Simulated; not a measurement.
# Beyond Born charges in SiC (Moissanite 3C)

How large are the quadrupole terms of the long-range electron–phonon coupling in SiC (Moissanite 3C)?

Main program and level: unnamed code; DFT PBE, scalar-relativistic, plane waves, norm-conserving pseudopotentials.

**Measured values to reproduce.**

“The effects of helium, strontium, and silver triple ions implanted into SiC” (2023, pmc:10585298) reports for SiC, zincblende 3C (polycrystalline, some 6H present), by Raman spectroscopy, 532 nm (un-implanted polycrystalline wafer, mainly 3C with some 6H): Raman mode (TO, upper component of the split transverse peak) about 794.3 cm⁻¹ [polycrystalline mixed 3C/6H wafer; TO peak is split, unlike ideal 3C].

“Optical properties of silicon carbide for astrophysical applications I. New laboratory infrared reflectance spectra and optical constants” (2008, arxiv:0803.1210) reports for SiC, 3C (zinc blende), by FTIR reflectance, classical dispersion analysis (high-purity CVD 3C-SiC wafer, 292 K): infrared mode (TO at Gamma) about 797.5 cm⁻¹ [TO position from reflectance band and dispersion fit; imperfect surface polish].

### Step 1. The structure

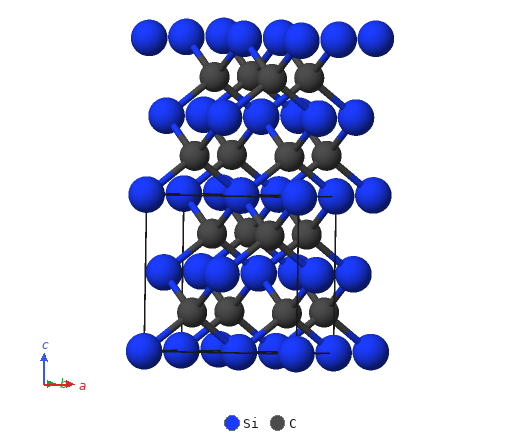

The starting structure, seen slightly off an axis (silicon blue, carbon dark grey). 1×2×2 cells are drawn. This picture shows the conventional cell, with its axes. Bonds to atoms that aren't drawn are left out. Some periodic images of atoms are drawn too.

### Step 2. Run at the given cell

The cell keeps its given size, so that the results do not carry the functional's error in volume. Symmetry or small forces leave the ions in place.

File input.yaml:

```yaml
crystal:
  lattice:
    - [0.0, 2.179, 2.179]
    - [2.179, 0.0, 2.179]
    - [2.179, 2.179, 0.0]
  atoms:
    - { symbol: Si, position: [0.0, 0.0, 0.0] }
    - { symbol: C, position: [0.75, 0.75, 0.75] }
kpoints:
  mp_grid: { grid: [10, 10, 10] }
hamiltonian:
  xc: pbe
  pseudopotentials: { kind: nc }
scf:
  occupations: { method: gaussian, width: 0.02 }
output:
  forces: true
  stress: true
  eigenvalues: true
  populations: true
  write_density: true
  write_potential: true
  elf: true
  volumetric_format: npy
```

Run with:

```console
$ dft run input.yaml --threads 4 --pin off --max-ram 9216MiB --backend cpu --events-out ev --progress --plain --runs-dir out
```

Numbers of over 12 decimals in the logs are rounded to 6 here.

Log:

```text
Engine: dft, aarch64-unknown-linux-gnu
Pseudopotentials: kind: nc
Pseudopotential: Si, nc, valence charge 4, recommended cutoff 489.804952 eV (normal), Si.nc.paw
Pseudopotential: C, nc, valence charge 4, recommended cutoff 1115.666836 eV (normal), C.nc.paw
Functional definition: PBE
  parameter kappa = 0.804
  parameter beta = 0.066725
  exchange = pbe_x(kappa = kappa, mu = beta*pi^2/3)
  correlation = pbe_c(beta = beta)
Crystal: 2 atoms, lattice volume = 20.692 Å³
Basis set: ecut = 1115.666836 eV, 1807 PW (Γ), exchange–correlation on 72×72×72 points (8 copies of the dense FFT grid, shifted against one another)
Bands: 8, of which v1, the nominal top of the filled ones, is band 4 counted from 1 (3 counted from 0)
Symmetry: 24 space group operations
Space group: F-43m (ITA 216), of the structure as read, at distance tolerance 2.7e-5 Å
k-points: 47 of 1000 (time reversal used)
Non-local potential: Si, projectors of the file, l = 0: 2, l = 1: 2, l = 2: 2
Non-local potential: C, projectors of the file, l = 0: 2, l = 1: 2
Initial density: superposition of atomic densities (chi_scale 0.1, normalization cell, long waves kept (reshape's long-wave potential 0.00 eV rms))
Initial wavefunctions: pseudopotential atomic-orbital guess
Functional: x = pbe(κ = 0.804, μ = 0.219515), c = pbe(β = 0.066725)
SCF iter   1: F=—  HF=-281.085992 eV  |F-HF|=—  |Δ(HF+E_count)|=         —  Δρ=1.41e-1  dr2=4.97e0  ethr=3.10e-3  ⟨swp⟩=6.4  Hψ=3486  notcnv=0
preconditioner: auto → none  [insulator: Δε(μ)=3.284 eV  Ē_g=14.736 eV  σ=0.020 eV  W_gap=1.00  n_scr=0 (ndim 8)  ℏωp=23.1 eV  f_vac=0.000  D(μ)=0.00/eV (n_scr^D=0)  ε∞_Penn≈3.5]
SCF iter   2: F=—  HF=-279.628342 eV  |F-HF|=—  |Δ(HF+E_count)|=    1.46e0  Δρ=4.88e-2  dr2=3.08e-1  ethr=3.10e-3  ⟨swp⟩=3.5  Hψ=1366  notcnv=0
SCF iter   3: F=—  HF=-279.557821 eV  |F-HF|=—  |Δ(HF+E_count)|=   7.05e-2  Δρ=1.95e-2  dr2=4.02e-2  ethr=3.10e-3  ⟨swp⟩=2.8  Hψ=813  notcnv=0
SCF iter   4: F=—  HF=-279.556459 eV  |F-HF|=—  |Δ(HF+E_count)|=   1.36e-3  Δρ=1.16e-3  dr2=2.01e-4  ethr=5.03e-4  ⟨swp⟩=2.0  Hψ=564  notcnv=0
SCF iter   5: F=—  HF=-279.556544 eV  |F-HF|=—  |Δ(HF+E_count)|=   8.52e-5  Δρ=2.21e-4  dr2=3.49e-6  ethr=2.51e-6  ⟨swp⟩=2.2  Hψ=560  notcnv=0
SCF iter   6: F=—  HF=-279.556549 eV  |F-HF|=—  |Δ(HF+E_count)|=   5.14e-6  Δρ=3.25e-5  dr2=1.27e-7  ethr=4.36e-8  ⟨swp⟩=2.3  Hψ=555  notcnv=0
SCF iter   7: F=-279.556549 eV  HF=-279.556549 eV  |F-HF|=7.73e-10  |Δ(HF+E_count)|=   1.02e-8  Δρ=4.81e-6  dr2=2.48e-9  ethr=1.25e-9  ⟨swp⟩=10.0  Hψ=2724  notcnv=0
SCF 1 converged in 7 iterations: F = -279.556549 eV  dr2 = 2.48e-9
SCF converged after 7 iterations
Free energy (F): -279.556549 eV
Harris-Foulkes:  -279.556549 eV  (|F-HF|=7.73e-10)
Internal energy: -279.556549 eV  (E = F + TS)
E sigma→0 (E₀):  -279.556549 eV
Fermi energy:    10.174930 eV
--- Per-component energies (eV) ---
  E_band       = 28.798423
  E_kinetic    = 161.024162
  E_local      = -105.221301  (includes V_loc(G=0)·N_el)
  E_nonlocal   = 20.495224
  E_hartree    = 31.830736
  E_xc         = -102.901591
  E_vxc        = -111.160741  (∫ρ·V_xc dr)
  E_ewald      = -284.783780
  E_smearing   = -0.000000  (= −TS)
  E_closure    = 0.000000  (closes the sum)
  Σ components = -279.556549   (vs F -279.556549, Δ=0.00e0)
--- Forces (eV/Å), atoms counted from 1 ---
  atom   1  Si    -0.00000000     0.00000000    -0.00000000
  atom   2  C      0.00000000     0.00000000     0.00000000
  max |Σ_I F_I| component: 4.63e-17 eV/Å
--- Stress (GPa, compression-positive) ---
        3.433208       0.000000       0.000000
       -0.000000       3.433208       0.000000
        0.000000       0.000000       3.433208
  P = ⅓ Tr σ = 3.4332 GPa (34.332 kbar)
--- Band table (eV; the first three rows and the last of 47) ---
  k-point 0: bands = ["-5.9154", "9.5005", "9.5005", "9.5005", "15.7108", "16.7920", "16.7920", "16.7920"]
  k-point 1: bands = ["-5.7201", "8.4894", "9.3662", "9.3662", "15.9749", "17.0351", "17.0351", "17.0654"]
  k-point 2: bands = ["-5.1427", "6.3668", "9.0584", "9.0584", "15.6874", "17.3943", "17.3943", "18.2662"]
  k-point 46: bands = ["-0.6894", "2.3561", "4.6993", "4.9186", "14.1794", "17.5462", "19.5146", "20.6912"]
--- Löwdin populations: 2 sites ---
  site symbol       q [e]
     0     Si      2.9174
     1      C      5.0105
  spilling = 0.009015 (of n_electrons = 8.000000)
```

Wall time 1.3 s (4 threads of Arm Neoverse V1, shared host); peak memory 0.3 GiB; 5 s of CPU time.

This step gave:

```
free energy                         : -279.5565 eV
pressure                            : 3.433 GPa
energy per atom                     : -139.7783 eV
volume per atom                     : 10.35 Å³
VBM k                               : 0, 0, 0
CBM k                               : 0, -0.5, -0.5
gap on the ground-state mesh        : 1.349 eV
direct gap on the ground-state mesh : 4.542 eV
```

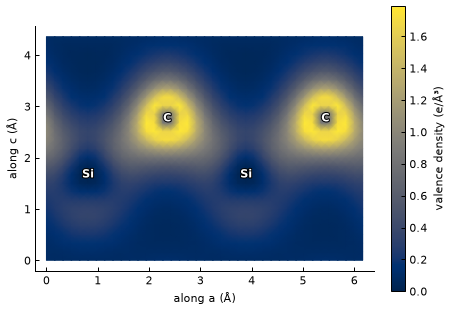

Valence density in the ac plane of a cell with a along [110], b along [-110] and c along [001] of the cube at fractional y = 0.000, with atoms of Si and C within 0.2 Å of it. It is the smooth field of the valence electrons, not physical close to the nuclei. The map starts off the cell's origin, so that atoms lie inside it.

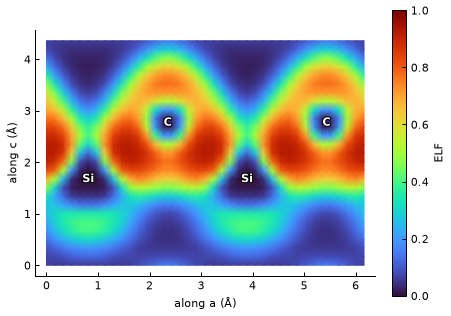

ELF in the ac plane of a cell with a along [110], b along [-110] and c along [001] of the cube at fractional y = 0.000, with atoms of Si and C within 0.2 Å of it. It is the smooth field of the valence electrons, not physical close to the nuclei. The map starts off the cell's origin, so that atoms lie inside it.

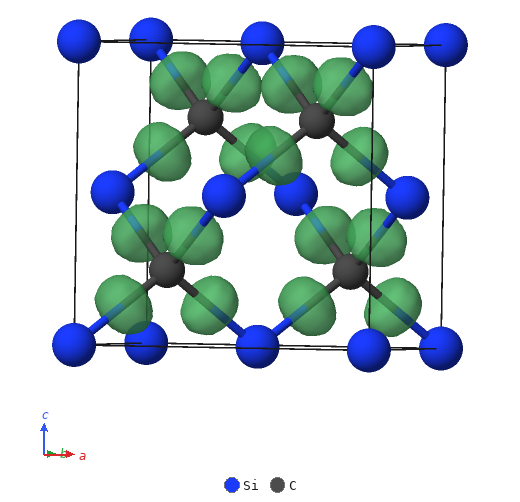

Surface of ELF = 0.84. Bonds to atoms that aren't drawn are left out.

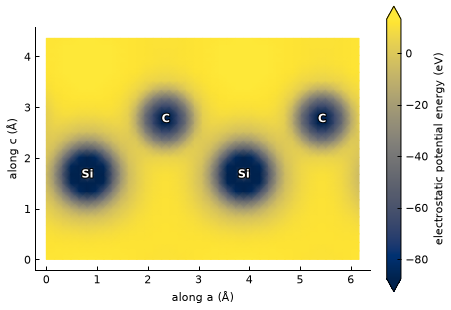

Electrostatic potential energy in the ac plane of a cell with a along [110], b along [-110] and c along [001] of the cube at fractional y = 0.000, with atoms of Si and C within 0.2 Å of it. With pseudopotentials it is smooth inside the atoms' cores, unlike the true potential. The map starts off the cell's origin, so that atoms lie inside it.

### Step 3. Dynamical quadrupoles, k-mesh 10×10×10

Beyond the dipole, a moving atom induces a quadrupole, which enters the long-range coupling of acoustic modes.

input.yaml, the sections that differ from step 2:

```yaml
scf:
  occupations: { method: fixed }
output:
  eigenvalues: true
phonons:
  method: dfpt
  dielectric: true
  rigid_motions: translations
  dynamical_quadrupoles: true
# crystal, kpoints, hamiltonian: as in step 2
```

Log:

```text
[...]
Crystal: 2 atoms, lattice volume = 20.692 Å³
Basis set: ecut = 1115.666836 eV, 1807 PW (Γ), exchange–correlation on 72×72×72 points (8 copies of the dense FFT grid, shifted against one another)
Bands: 8, of which v1, the nominal top of the filled ones, is band 4 counted from 1 (3 counted from 0)
Symmetry: 24 space group operations
k-points: 171 of 1000 (irreducible under 4 space group operations, time reversal used)
[...]
SCF iter   1: F=—  HF=-281.085958 eV  |F-HF|=—  |Δ(HF+E_count)|=         —  Δρ=1.41e-1  dr2=4.97e0  ethr=3.10e-3  ⟨swp⟩=4.5  Hψ=9831  notcnv=0  defer=314
[...]
SCF iter   8: F=-279.556549 eV  HF=-279.556549 eV  |F-HF|=6.88e-12  |Δ(HF+E_count)|=  1.18e-10  Δρ=5.59e-7  dr2=3.06e-11  ethr=1.25e-12  ⟨swp⟩=9.7  Hψ=10114  notcnv=0
SCF 1 converged in 8 iterations: F = -279.556549 eV  dr2 = 3.06e-11
NSCF: frozen V_eff on 2 k-points
DFPT response loops at Γ: preconditioner auto → none (the input reference at scf.mixing.eps_inf says where Resta's filter doesn't serve); β = 0.50; Broyden in place of MSR1
phonons.dynamical_quadrupoles, q = [0.0125, 0.0205, 0.0173]: solved on the whole k mesh, with every displacement of the atoms that it solves, because it does not carry the k mesh onto itself
[...]
DFPT response loops at q = (0.012526, 0.020497, 0.017334) (fractional): preconditioner auto → none (the input reference at scf.mixing.eps_inf says where Resta's filter doesn't serve); β = 0.50; Anderson in place of MSR1
[...]
SCF converged after 8 iterations
Free energy (F): -279.556549 eV
[...]
Internal energy: -279.556549 eV  (E = F + TS)
E sigma→0 (E₀):  -279.556549 eV
Fermi energy:    9.500484 eV
[...]
--- Band table (eV; the first three rows and the last of 171) ---
[...]
--- Phonons (Γ-DFPT): 2 representative perturbations + reference, on 171 of 1000 k-points (Σ response iterations 10) ---
  k mesh reduced under 4 symmetry operations, with k and −k counted as one. Each operation leaves every solved perturbation unchanged. A smaller set is not considered because the run solves the response to a homogeneous field
  ASR residual: 2.889e-4 → 0.000e0 eV/Å²; symmetrization residual: 7.533e-7 eV/Å²
  ASR residual per site (eV/Å²): 1.57e-5 2.89e-4
  Γ frequencies (cm⁻¹): 0.00 0.00 0.00 790.34 790.34 790.34
  ε∞ (high-frequency dielectric tensor):
        6.918985     0.000000     0.000000
       -0.000000     6.918985     0.000000
        0.000000    -0.000000     6.918985
  ε⁰ (static dielectric tensor: ions relaxed, cell fixed):
       10.215758     0.000000     0.000000
       -0.000000    10.215758     0.000000
        0.000000     0.000000    10.215758
  ε⁰ − ε∞ (ionic part):
        3.296773    -0.000000     0.000000
       -0.000000     3.296773     0.000000
        0.000000     0.000000     3.296773
  softest optical mode at Γ: 790.34 cm⁻¹; the repairs (sum rule, projections) moved no ω² at Γ by more than (2.58 cm⁻¹)²
  Born effective charges Z* (e; rows j = field, columns β = displacement):
    site 0:
         2.69914   -0.00000    0.00000
         0.00000    2.69914    0.00000
         0.00000    0.00000    2.69914
    site 1:
        -2.69914    0.00000   -0.00000
        -0.00000   -2.69914   -0.00000
        -0.00000   -0.00000   -2.69914
  Z* charge neutrality: 1.731e-6 e pre-enforcement
  k-mesh period / interband length: 30.8 Å / 2.04 Å = 15.10 at k = (0.0000, -0.5000, -0.5000), direct gap 4.542 eV — 14 or more, which is no proof of convergence
  optical modes at Γ without the LO–TO term, one row a degenerate level:
      ω (cm⁻¹)  modes    IR ((D/Å)²/amu)
        790.34      3            59.9350
  optical modes at Γ + LO–TO along q̂ = [1.0000, 0.0000, 0.0000]:
      ω (cm⁻¹)  modes    IR ((D/Å)²/amu)
        790.34      2            39.9567
        960.35      1            19.9783
  optical modes at Γ + LO–TO along q̂ = [0.0000, 1.0000, 0.0000]:
      ω (cm⁻¹)  modes    IR ((D/Å)²/amu)
        790.34      2            39.9567
        960.35      1            19.9783
  optical modes at Γ + LO–TO along q̂ = [0.0000, 0.0000, 1.0000]:
      ω (cm⁻¹)  modes    IR ((D/Å)²/amu)
        790.34      2            39.9567
        960.35      1            19.9783
  Dynamical quadrupoles Q (e·Å), at zero macroscopic field:
    site 0          xx        yy        zz        yz        xz        xy
      x         0.0000    0.0000    0.0000   -3.5985    0.0000   -0.0000
      y        -0.0000    0.0000   -0.0000   -0.0000   -3.5985    0.0000
      z         0.0000    0.0000    0.0000   -0.0000   -0.0000   -3.5985
    site 1          xx        yy        zz        yz        xz        xy
      x        -0.0000   -0.0000   -0.0000    1.2485   -0.0000    0.0000
      y         0.0000    0.0000    0.0000    0.0000    1.2485   -0.0000
      z        -0.0000   -0.0000    0.0000    0.0000    0.0000    1.2485
  Q's dependence on the step in q: 3.41e-3 e·Å; a scale of what the loops' stops leave: 2.46e-4 e·Å; fit residual: 6.88e-6 e·Å
  Born charges from the same solves miss those of the field response on the same k-mesh (before the sum rule is enforced) by 4.16e-3 e
  Clamped-ion proper piezoelectric tensor, from the sum of Q over the cell (C/m²):
                    xx        yy        zz        yz        xz        xy
      x       -0.00000   0.00000   0.00000   0.90981  -0.00000   0.00000
      y        0.00000   0.00000   0.00000  -0.00000   0.90981  -0.00000
      z       -0.00000   0.00000   0.00000   0.00000  -0.00000   0.90981
```

It took 7.2 min on 4 threads; peak memory 5.7 GiB; 28 min of CPU time.

This step gave:

```
CBM k         : -0.5, 0, -0.5
Γ frequencies : 0, 0, 0, 790.3, 790.3, 790.3 cm⁻¹ (negative: imaginary), no LO-TO term
point group   : -43m
```

ε∞:

```
6.92 0.00 0.00
0.00 6.92 0.00
0.00 0.00 6.92
```

Born charge (rows field, columns displacement) (e), principal values of the symmetric part by kind of site:

| atom | atoms with these values | low | middle | high | mean |
| --- | --- | --- | --- | --- | --- |
| Si1 | 1 | 2.70 | 2.70 | 2.70 | 2.70 |
| C2 | 1 | -2.70 | -2.70 | -2.70 | -2.70 |

In full for Si1:

```
2.70 0.00 0.00
0.00 2.70 0.00
0.00 0.00 2.70
```

ε₀ (ions relaxed, fixed cell):

```
10.22  0.00  0.00
 0.00 10.22  0.00
 0.00  0.00 10.22
```

No LO-TO term; unit eigenvectors of the mass-weighted matrix. Modes at Γ, with each element's share of the kinetic energy:

| mode | frequency (cm⁻¹) | symmetry | Si % | C % |
| --- | --- | --- | --- | --- |
| 1 | 0.0 | T2 | 70 | 30 |
| 2 | 0.0 | T2 | 70 | 30 |
| 3 | 0.0 | T2 | 70 | 30 |
| 4 | 790.3 | T2 | 30 | 70 |
| 5 | 790.3 | T2 | 30 | 70 |
| 6 | 790.3 | T2 | 30 | 70 |

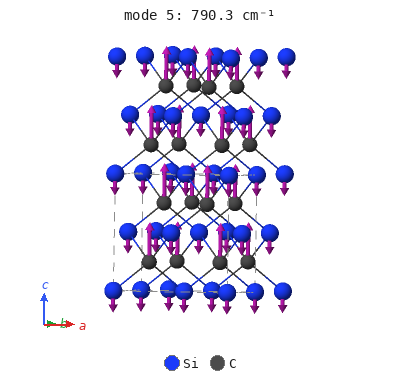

Displacement patterns of mode 5 at Γ; arrows are exaggerated. Bonds to atoms that aren't drawn are left out. 1×2×2 conventional cells are drawn. Some periodic images of atoms are drawn too.

Transverse modes. Infrared lines, with heights relative to the strongest:

| position (cm⁻¹) | label | IR intensity ((D/A)^2/amu), degenerate modes summed, relative |
| --- | --- | --- |
| 790 | T2 | 100 |

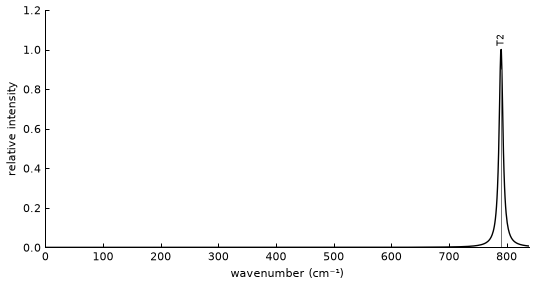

The infrared spectrum, broadened with Lorentzians of width 8 cm⁻¹; bars mark the lines.

Lorentz oscillators from the run's modes, damping 2 % of each frequency (typed, at least 3 cm⁻¹). Table of reflectivity, E along x by wavenumber; read off at these points:

| wavenumber (cm⁻¹) | reflectivity, E along x |
| --- | --- |
| 50.0 | 0.274 |
| 100.0 | 0.275 |
| 150.0 | 0.276 |
| 200.0 | 0.278 |
| 250.0 | 0.281 |
| 300.0 | 0.284 |
| 350.0 | 0.288 |
| 400.0 | 0.294 |
| 450.0 | 0.301 |
| 500.0 | 0.312 |
| 550.0 | 0.325 |
| 600.0 | 0.344 |
| 650.0 | 0.373 |
| 700.0 | 0.422 |
| 750.0 | 0.528 |
| 800.0 | 0.862 |
| 839.9 | 0.906 |
| 850.0 | 0.903 |
| 900.0 | 0.852 |
| 950.0 | 0.487 |
| 1000.0 | 0.0107 |
| 1050.0 | 0.0563 |
| 1100.0 | 0.0884 |
| 1150.0 | 0.110 |
| 1200.0 | 0.125 |
| 1250.0 | 0.137 |
| 1300.0 | 0.145 |

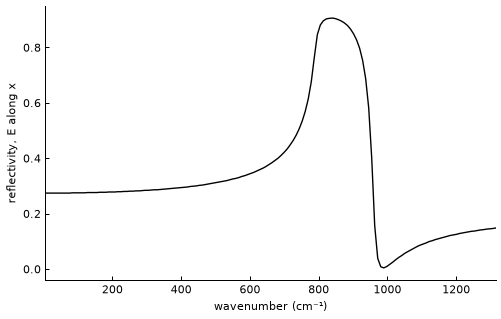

Reflectivity, E along x against wavenumber.

Quadrupole components over 0.05 e·Å (displacement β, moment γδ):

| atom | β | γδ | Q (e·Å) |
| --- | --- | --- | --- |
| Si1 | x | yz | -3.60 |
| Si1 | y | xz | -3.60 |
| Si1 | z | xy | -3.60 |
| C2 | x | yz | 1.25 |
| C2 | y | xz | 1.25 |
| C2 | z | xy | 1.25 |

(Part 1 of 2 ends here.)

[Launcher and loader lines and one remark on files are left out of these logs.]

[Logs are printed without paths, hosts, clocks, repeated set-up lines and the standing remarks that a program may print on its own settings, such as how far it seeks lower states.]

[Hosts, paths, dates, database ids (printed as entryN), source tags and the programs' standing remarks are cut or masked in the printed files.]
